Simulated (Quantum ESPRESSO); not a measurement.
# Band extrema and thermoelectric coefficients of Rb2Te, part 4 of 5

How do electrons and holes move in Rb2Te? Find the band edges, their curvature and the transport coefficients against doping.

Quantum ESPRESSO 7.5; DFT LDA, scalar-relativistic, plane waves, GBRV ultrasoft pseudopotentials.

So far, gap on the ground-state mesh (eV): step 2 (a first look on a coarse mesh) 1.65; step 3 (relaxation) 1.81. The relaxed cell has a = 8.261 Å (conventional setting).

### Step 5. Bands over the whole zone

Transport needs the bands over the whole zone. They are solved at fixed density on 12×12×12 points, with empty bands.

The input, nscf.in:

```
 &control
  verbosity = 'high'
    calculation='nscf',
    prefix='x',
    outdir='./tmp',
    pseudo_dir='./pseudo',
 /
 &system
  nbnd = 21
    ibrav=0,
    nat=3,
    ntyp=2,
    ecutwfc=40.0,
    ecutrho=240.0,
    occupations='fixed',
 /
 &electrons
  diago_full_acc = .true.
  diago_thr_init = 1.0d-9
    conv_thr=1.0d-12,
    mixing_beta=0.7,
    electron_maxstep=100,
 /
ATOMIC_SPECIES
 Rb     85.4678  Rb.upf
 Te    127.6000  Te.upf
CELL_PARAMETERS angstrom
     0.000000000    4.130512670    4.130512670
     4.130512670    0.000000000    4.130512670
     4.130512670    4.130512670    0.000000000
ATOMIC_POSITIONS crystal
 Rb     0.250000000   0.250000000   0.250000000
 Rb     0.750000000   0.750000000   0.750000000
 Te     0.000000000   0.000000000   0.000000000
K_POINTS automatic
 12 12 12 0 0 0
```

On the command line:

```
$ OMP_NUM_THREADS=1 mpirun -n 4 pw.x -nk 4 -in nscf.in > nscf.out
```

Output:

```text
[banner, memory and clock lines left out]
Program PWSCF v.7.5

     Atomic positions and unit cell read from directory:
     ./tmp/x.save/

     Message from routine setup:
     using ibrav=0 with symmetry is DISCOURAGED, use correct ibrav instead

     G-vector sticks info

     bravais-lattice index     =            0
     lattice parameter (alat)  =      11.0387  a.u.
     unit-cell volume          =     951.1269 (a.u.)^3
     number of atoms/cell      =            3
     number of atomic types    =            2
     number of electrons       =        24.00
     number of Kohn-Sham states=           21
     kinetic-energy cutoff     =      40.0000  Ry
     charge density cutoff     =     240.0000  Ry
     Exchange-correlation= SLA  PZ   NOGX NOGC
                           (   1   1   0   0   0   0   0)

     celldm(1)=  11.038697  celldm(2)=   0.000000  celldm(3)=   0.000000
     celldm(4)=   0.000000  celldm(5)=   0.000000  celldm(6)=   0.000000

     crystal axes: (cart. coord. in units of alat)
               a(1) = (   0.000000   0.707107   0.707107 )
               a(2) = (   0.707107   0.000000   0.707107 )
               a(3) = (   0.707107   0.707107   0.000000 )

     reciprocal axes: (cart. coord. in units 2 pi/alat)
               b(1) = ( -0.707107  0.707107  0.707107 )
               b(2) = (  0.707107 -0.707107  0.707107 )
               b(3) = (  0.707107  0.707107 -0.707107 )

     PseudoPot. # 1 for Rb read from file:
     ./pseudo/Rb.upf
     Pseudo is Ultrasoft + core correction, Zval =  9.0
     Using radial grid of  881 points,  6 beta functions with:
                l(1) =   0
                l(2) =   0
                l(3) =   1
                l(4) =   1
                l(5) =   2
                l(6) =   2
     Q(r) pseudized with  8 coefficients,  rinner =    1.900   1.900   1.900
                                                       1.900   1.900

     PseudoPot. # 2 for Te read from file:
     ./pseudo/Te.upf
     Pseudo is Ultrasoft + core correction, Zval =  6.0
     Using radial grid of  891 points,  5 beta functions with:
                l(1) =   0
                l(2) =   0
                l(3) =   1
                l(4) =   1
                l(5) =   2
     Q(r) pseudized with  6 coefficients,  rinner =    1.800   1.800   1.800
                                                       1.800   1.800

     atomic species   valence    mass     pseudopotential
     Rb                9.00    85.46780     Rb( 1.00)
     Te                6.00   127.60000     Te( 1.00)

     48 Sym. Ops., with inversion, found

   Cartesian axes

     site n.     atom                  positions (alat units)
         1        Rb     tau(   1) = (   0.3535534   0.3535534   0.3535534  )
         2        Rb     tau(   2) = (   1.0606602   1.0606602   1.0606602  )
         3        Te     tau(   3) = (   0.0000000   0.0000000   0.0000000  )

   Crystallographic axes

     site n.     atom                  positions (cryst. coord.)
         1        Rb     tau(   1) = (  0.2500000  0.2500000  0.2500000  )
         2        Rb     tau(   2) = (  0.7500000  0.7500000  0.7500000  )
         3        Te     tau(   3) = (  0.0000000  0.0000000  0.0000000  )

     number of k points=    72
                       cart. coord. in units 2pi/alat
        k(    1) = (   0.0000000   0.0000000   0.0000000), wk =   0.0011574
        k(    2) = (   0.0589256   0.0589256  -0.0589256), wk =   0.0092593
        k(    3) = (   0.1178511   0.1178511  -0.1178511), wk =   0.0092593
        k(    4) = (   0.1767767   0.1767767  -0.1767767), wk =   0.0092593
        k(    5) = (   0.2357023   0.2357023  -0.2357023), wk =   0.0092593
        k(    6) = (   0.2946278   0.2946278  -0.2946278), wk =   0.0092593
        [...]

                       cryst. coord.
        k(    1) = (   0.0000000   0.0000000   0.0000000), wk =   0.0011574
        k(    2) = (   0.0000000   0.0000000   0.0833333), wk =   0.0092593
        k(    3) = (   0.0000000   0.0000000   0.1666667), wk =   0.0092593
        k(    4) = (   0.0000000   0.0000000   0.2500000), wk =   0.0092593
        k(    5) = (   0.0000000   0.0000000   0.3333333), wk =   0.0092593
        k(    6) = (  -0.0000000  -0.0000000   0.4166667), wk =   0.0092593
        [...]

     Dense  grid:    59679 G-vectors     FFT dimensions: (  60,  60,  60)

     Smooth grid:    32647 G-vectors     FFT dimensions: (  45,  45,  45)

     Dynamical RAM for                 wfc:       1.30 MB

     Dynamical RAM for     wfc (w. buffer):       1.30 MB

     Dynamical RAM for           str. fact:       1.82 MB

     Dynamical RAM for           local pot:       0.00 MB

     Dynamical RAM for          nlocal pot:       3.04 MB

     Dynamical RAM for                qrad:       2.49 MB

     Dynamical RAM for          rho,v,vnew:       7.68 MB

     Dynamical RAM for           G-vectors:       3.66 MB

     Dynamical RAM for          h,s,v(r/c):       0.08 MB

     Dynamical RAM for          <psi|beta>:       0.02 MB

     Dynamical RAM for                 psi:       2.60 MB

     Dynamical RAM for                hpsi:       2.60 MB

     Dynamical RAM for                spsi:       2.60 MB

     Dynamical RAM for      wfcinit/wfcrot:       2.61 MB

     Dynamical RAM for           addusdens:      43.48 MB

     The potential is recalculated from file :
     ./tmp/x.save/charge-density

     negative rho (up, down):  1.261E-01 0.000E+00
     Starting wfcs are   24 randomized atomic wfcs

     Band Structure Calculation
     Davidson diagonalization with overlap

     Computing kpt #:     1  of    18 on this pool

     Computing kpt #:     2  of    18 on this pool

     Computing kpt #:     3  of    18 on this pool

     Computing kpt #:     4  of    18 on this pool

     Computing kpt #:     5  of    18 on this pool

     Computing kpt #:     6  of    18 on this pool

     Computing kpt #:     7  of    18 on this pool

     Computing kpt #:     8  of    18 on this pool

     Computing kpt #:     9  of    18 on this pool

     Computing kpt #:    10  of    18 on this pool

     Computing kpt #:    11  of    18 on this pool

     Computing kpt #:    12  of    18 on this pool

     Computing kpt #:    13  of    18 on this pool

     Computing kpt #:    14  of    18 on this pool

     Computing kpt #:    15  of    18 on this pool

     Computing kpt #:    16  of    18 on this pool

     Computing kpt #:    17  of    18 on this pool

     Computing kpt #:    18  of    18 on this pool

     ethr =  1.00E-09,  avg # of iterations = 36.7

     End of band structure calculation

          k = 0.0000 0.0000 0.0000 (  4015 PWs)   bands (ev):

   -23.5937 -23.5345  -7.8343  -7.8343  -7.8343  -7.5850  -7.5850  -7.5850
    -6.1014   2.3213   2.3213   2.3213   4.4497   6.8348   6.8348   9.1492
     9.1492   9.1492   9.5597   9.5597   9.5597

          k = 0.0589 0.0589-0.0589 (  4035 PWs)   bands (ev):

   -23.5926 -23.5355  -7.8333  -7.8308  -7.8308  -7.6065  -7.5900  -7.5900
    -6.0752   2.2634   2.3333   2.3333   4.6077   6.8504   6.8504   8.9047
     9.1685   9.1685   9.4237   9.5342   9.5342

          k = 0.1179 0.1179-0.1179 (  4047 PWs)   bands (ev):

   -23.5895 -23.5383  -7.8331  -7.8203  -7.8203  -7.6586  -7.6043  -7.6043
    -6.0077   2.1431   2.3665   2.3665   5.0073   6.8993   6.8993   8.4643
     9.0031   9.1708   9.1708   9.4991   9.4991

          k = 0.1768 0.1768-0.1768 (  4050 PWs)   bands (ev):

   -23.5847 -23.5429  -7.8440  -7.8032  -7.8032  -7.7109  -7.6266  -7.6266
    -5.9238   2.0367   2.4127   2.4127   5.5020   6.9844   6.9844   7.9999
     8.6171   9.0838   9.0838   9.4724   9.4724

     [... levels at further points cut ...]
          k =-0.7071 0.3536 0.0000 (  4056 PWs)   bands (ev):

   -23.5632 -23.5632  -8.1220  -7.9340  -7.7298  -7.7298  -7.5270  -7.5232
    -5.7204   2.1462   2.1462   2.6320   5.5982   7.1888   7.1888   8.0564
     8.6828   8.6828   9.5335   9.7384  10.8169

     highest occupied, lowest unoccupied level (ev):     2.6417    4.4497

     XML data file, pseudopotentials, collected wavefunctions
```

Run time: 18 s. Hardware: 4 MPI ranks of Intel Xeon Platinum 8488C (Sapphire Rapids), shared host; peak memory 0.11 GiB; 69 s of CPU time.

This step gave:

```yaml
gap_on_the_band_mesh: 1.808 eV
```

### Step 6. Bands along a path

Eigenvalues along a path through the zone show the dispersion between the points of the mesh.

A path through the symmetry points, for the eye.

bands.in, as its differences from nscf.in of step 5:

```diff
@@ -2,3 +2,3 @@
   verbosity = 'high'
-    calculation='nscf',
+    calculation='bands',
     prefix='x',
@@ -34,3 +34,12 @@
  Te     0.000000000   0.000000000   0.000000000
-K_POINTS automatic
- 12 12 12 0 0 0
+K_POINTS crystal
+ 50
+   0.000000000  0.000000000  0.000000000 1
+   0.062500000  0.000000000  0.062500000 1
+   0.125000000  0.000000000  0.125000000 1
+   0.187500000  0.000000000  0.187500000 1
+   0.250000000  0.000000000  0.250000000 1
+   0.312500000  0.000000000  0.312500000 1
+   0.375000000  0.000000000  0.375000000 1
+   0.437500000  0.000000000  0.437500000 1
+      [... 42 more points cut here ...]
```

On the command line:

```
$ OMP_NUM_THREADS=1 mpirun -n 4 pw.x -nk 4 -in bands.in > bands.out
```

Output:

```text
[banner, memory and clock lines left out]
Program PWSCF v.7.5

     Atomic positions and unit cell read from directory:
     ./tmp/x.save/

     Message from routine setup:
     using ibrav=0 with symmetry is DISCOURAGED, use correct ibrav instead

     G-vector sticks info

     bravais-lattice index     =            0
     lattice parameter (alat)  =      11.0387  a.u.
     unit-cell volume          =     951.1269 (a.u.)^3
     number of atoms/cell      =            3
     number of atomic types    =            2
     number of electrons       =        24.00
     number of Kohn-Sham states=           21
     kinetic-energy cutoff     =      40.0000  Ry
     charge density cutoff     =     240.0000  Ry
     Exchange-correlation= SLA  PZ   NOGX NOGC
                           (   1   1   0   0   0   0   0)

     celldm(1)=  11.038697  celldm(2)=   0.000000  celldm(3)=   0.000000
     celldm(4)=   0.000000  celldm(5)=   0.000000  celldm(6)=   0.000000

     crystal axes: (cart. coord. in units of alat)
               a(1) = (   0.000000   0.707107   0.707107 )
               a(2) = (   0.707107   0.000000   0.707107 )
               a(3) = (   0.707107   0.707107   0.000000 )

     reciprocal axes: (cart. coord. in units 2 pi/alat)
               b(1) = ( -0.707107  0.707107  0.707107 )
               b(2) = (  0.707107 -0.707107  0.707107 )
               b(3) = (  0.707107  0.707107 -0.707107 )

     PseudoPot. # 1 for Rb read from file:
     ./pseudo/Rb.upf
     Pseudo is Ultrasoft + core correction, Zval =  9.0
     Using radial grid of  881 points,  6 beta functions with:
                l(1) =   0
                l(2) =   0
                l(3) =   1
                l(4) =   1
                l(5) =   2
                l(6) =   2
     Q(r) pseudized with  8 coefficients,  rinner =    1.900   1.900   1.900
                                                       1.900   1.900

     PseudoPot. # 2 for Te read from file:
     ./pseudo/Te.upf
     Pseudo is Ultrasoft + core correction, Zval =  6.0
     Using radial grid of  891 points,  5 beta functions with:
                l(1) =   0
                l(2) =   0
                l(3) =   1
                l(4) =   1
                l(5) =   2
     Q(r) pseudized with  6 coefficients,  rinner =    1.800   1.800   1.800
                                                       1.800   1.800

     atomic species   valence    mass     pseudopotential
     Rb                9.00    85.46780     Rb( 1.00)
     Te                6.00   127.60000     Te( 1.00)

     48 Sym. Ops., with inversion, found

   Cartesian axes

     site n.     atom                  positions (alat units)
         1        Rb     tau(   1) = (   0.3535534   0.3535534   0.3535534  )
         2        Rb     tau(   2) = (   1.0606602   1.0606602   1.0606602  )
         3        Te     tau(   3) = (   0.0000000   0.0000000   0.0000000  )

   Crystallographic axes

     site n.     atom                  positions (cryst. coord.)
         1        Rb     tau(   1) = (  0.2500000  0.2500000  0.2500000  )
         2        Rb     tau(   2) = (  0.7500000  0.7500000  0.7500000  )
         3        Te     tau(   3) = (  0.0000000  0.0000000  0.0000000  )

     number of k points=    50
                       cart. coord. in units 2pi/alat
        k(    1) = (   0.0000000   0.0000000   0.0000000), wk =   0.0400000
        k(    2) = (   0.0000000   0.0883883   0.0000000), wk =   0.0400000
        k(    3) = (   0.0000000   0.1767767   0.0000000), wk =   0.0400000
        k(    4) = (  -0.0000000   0.2651650   0.0000000), wk =   0.0400000
        k(    5) = (   0.0000000   0.3535534   0.0000000), wk =   0.0400000
        k(    6) = (   0.0000000   0.4419417  -0.0000000), wk =   0.0400000
        [...]

                       cryst. coord.
        k(    1) = (   0.0000000   0.0000000   0.0000000), wk =   0.0400000
        k(    2) = (   0.0625000   0.0000000   0.0625000), wk =   0.0400000
        k(    3) = (   0.1250000   0.0000000   0.1250000), wk =   0.0400000
        k(    4) = (   0.1875000   0.0000000   0.1875000), wk =   0.0400000
        k(    5) = (   0.2500000   0.0000000   0.2500000), wk =   0.0400000
        k(    6) = (   0.3125000   0.0000000   0.3125000), wk =   0.0400000
        [...]

     Dense  grid:    59679 G-vectors     FFT dimensions: (  60,  60,  60)

     Smooth grid:    32647 G-vectors     FFT dimensions: (  45,  45,  45)

     Dynamical RAM for                 wfc:       1.30 MB

     Dynamical RAM for     wfc (w. buffer):       1.30 MB

     Dynamical RAM for           str. fact:       1.82 MB

     Dynamical RAM for           local pot:       0.00 MB

     Dynamical RAM for          nlocal pot:       3.04 MB

     Dynamical RAM for                qrad:       2.49 MB

     Dynamical RAM for          rho,v,vnew:       7.68 MB

     Dynamical RAM for           G-vectors:       3.66 MB

     Dynamical RAM for          h,s,v(r/c):       0.08 MB

     Dynamical RAM for          <psi|beta>:       0.02 MB

     Dynamical RAM for                 psi:       2.60 MB

     Dynamical RAM for                hpsi:       2.60 MB

     Dynamical RAM for                spsi:       2.60 MB

     Dynamical RAM for      wfcinit/wfcrot:       2.61 MB

     Dynamical RAM for           addusdens:      43.48 MB

     The potential is recalculated from file :
     ./tmp/x.save/charge-density

     negative rho (up, down):  1.261E-01 0.000E+00
     Starting wfcs are   24 randomized atomic wfcs

     Band Structure Calculation
     Davidson diagonalization with overlap

     Computing kpt #:     1  of    13 on this pool

     Computing kpt #:     2  of    13 on this pool

     Computing kpt #:     3  of    13 on this pool

     Computing kpt #:     4  of    13 on this pool

     Computing kpt #:     5  of    13 on this pool

     Computing kpt #:     6  of    13 on this pool

     Computing kpt #:     7  of    13 on this pool

     Computing kpt #:     8  of    13 on this pool

     Computing kpt #:     9  of    13 on this pool

     Computing kpt #:    10  of    13 on this pool

     Computing kpt #:    11  of    13 on this pool

     Computing kpt #:    12  of    13 on this pool

     Computing kpt #:    13  of    13 on this pool

     ethr =  1.00E-09,  avg # of iterations = 35.3

     End of band structure calculation

          k = 0.0000 0.0000 0.0000 (  4015 PWs)   bands (ev):

   -23.5937 -23.5345  -7.8343  -7.8343  -7.8343  -7.5850  -7.5850  -7.5850
    -6.1014   2.3213   2.3213   2.3213   4.4497   6.8348   6.8348   9.1492
     9.1492   9.1492   9.5597   9.5597   9.5597

          k = 0.0000 0.0884 0.0000 (  4035 PWs)   bands (ev):

   -23.5929 -23.5353  -7.8372  -7.8372  -7.8225  -7.6121  -7.5834  -7.5834
    -6.0816   2.2695   2.3339   2.3339   4.5703   6.8277   6.8621   9.0727
     9.1040   9.1040   9.3585   9.5982   9.5982

          k = 0.0000 0.1768 0.0000 (  4047 PWs)   bands (ev):

   -23.5906 -23.5373  -7.8452  -7.8452  -7.7885  -7.6852  -7.5787  -7.5787
    -6.0287   2.1464   2.3697   2.3697   4.8947   6.7780   6.9428   8.8665
     8.9557   9.0138   9.0138   9.6629   9.6629

          k =-0.0000 0.2652 0.0000 (  4056 PWs)   bands (ev):

   -23.5873 -23.5404  -7.8571  -7.8571  -7.7861  -7.7371  -7.5716  -7.5716
    -5.9580   2.0071   2.4229   2.4229   5.3460   6.6457   7.0739   8.2709
     8.9305   8.9305   8.9795   9.6917   9.6917

     [... levels at further points cut ...]
          k = 0.0000 0.7071 0.0000 (  4088 PWs)   bands (ev):

   -23.5729 -23.5533  -8.1452  -7.9066  -7.9066  -7.5420  -7.5420  -7.5081
    -5.7259   1.7002   2.6417   2.6417   5.4342   6.5069   7.9086   8.5252
     8.9395   8.9395   9.3787   9.3787   9.4561

     XML data file, pseudopotentials, collected wavefunctions
```

Elapsed: 13 s, on 4 MPI ranks; peak memory 0.11 GiB; 51 s of CPU time.

The electronic bands at the labelled points (eV, zero at the Fermi or highest occupied level of the dense run; v1 is the highest filled band, c1 the lowest empty one):

```csv
point,v3,v2,v1,c1,c2,c3,c4
Γ,-0.32,-0.32,-0.32,1.81,4.19,4.19,6.51
X,-0.94,0.00,0.00,2.79,3.87,5.27,5.88
U,-0.70,-0.25,-0.04,2.97,4.17,5.27,5.41
jump to K,-0.70,-0.25,-0.04,2.97,4.17,5.27,5.41
Γ,-0.32,-0.32,-0.32,1.81,4.19,4.19,6.51
L,-0.70,-0.13,-0.13,3.85,4.05,4.61,4.61
W,-0.49,-0.49,-0.01,2.96,4.55,4.55,5.42
X,-0.94,0.00,0.00,2.79,3.87,5.27,5.88
```

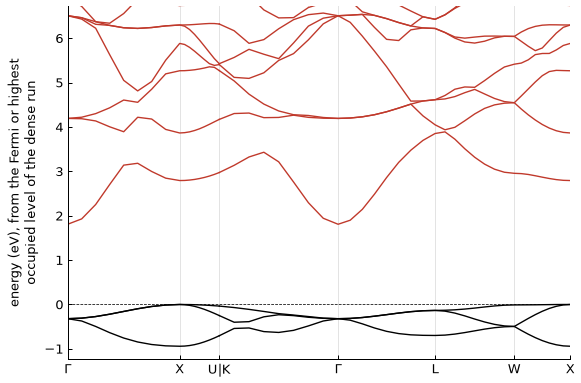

Electronic bands along the path; lines of filled and empty bands in two colours.

The path shows an indirect gap of 1.81 eV (valence top at X, conduction bottom at Γ). The least direct gap is 2.13 eV.

(Part 4 of 5 ends here.)

[Launcher and loader lines and one remark on files are left out of these logs.]

[Logs are printed without paths, hosts, clocks, repeated set-up lines and the standing remarks that a program may print on its own settings, such as how far it seeks lower states.]

[Hosts, paths, dates, database ids (printed as entryN), source tags and the programs' standing remarks are cut or masked in the printed files.]
